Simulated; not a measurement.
# The crystal structure of Li₆TeO₆

Li₆TeO₆, trigonal, space group R3̄ (No. 148), with a = 7.773 Å and c = 6.851 Å. The picture shows the structure after relaxing cell and atoms with LDA.

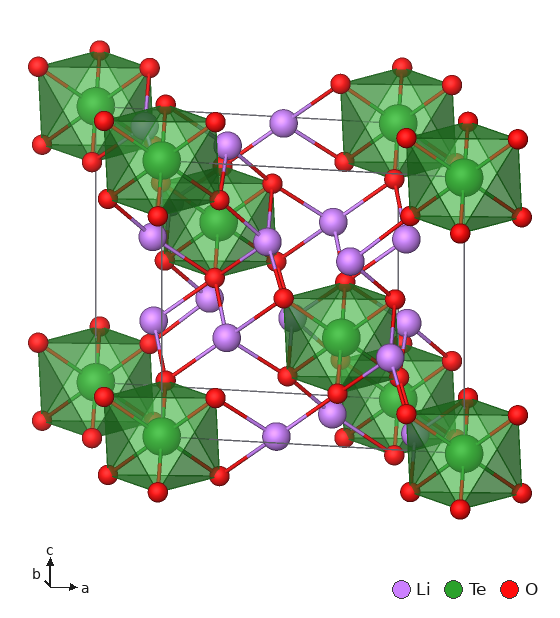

The Te atoms sit inside the shaded polyhedra. Thin lines mark the conventional cell. Atoms beyond the cell are drawn where they complete the neighbours of those inside.

Each Li has four O neighbours, 1.92–2.04 Å away. Each Te has six O neighbours, 1.93 Å away, at the corners of a regular octahedron. No two TeO₆ octahedra have an atom in common. Each O is bound to four Li and one Te. Taken together, the bonds run through the whole crystal in three dimensions.

The conventional cell holds 3 formula units in 358.4 Å³, which makes a density of 3.69 g/cm³. The structure is taken as given: this run doesn't tell whether it is the form that the compound takes at room conditions.

Measured cost: 40 s on 1 thread of AMD EPYC 9R45 (Zen 5), shared host (cell relaxation, LDA, Li6TeO6, 13 atoms, k-mesh 6×6×6, cutoff 420 eV).
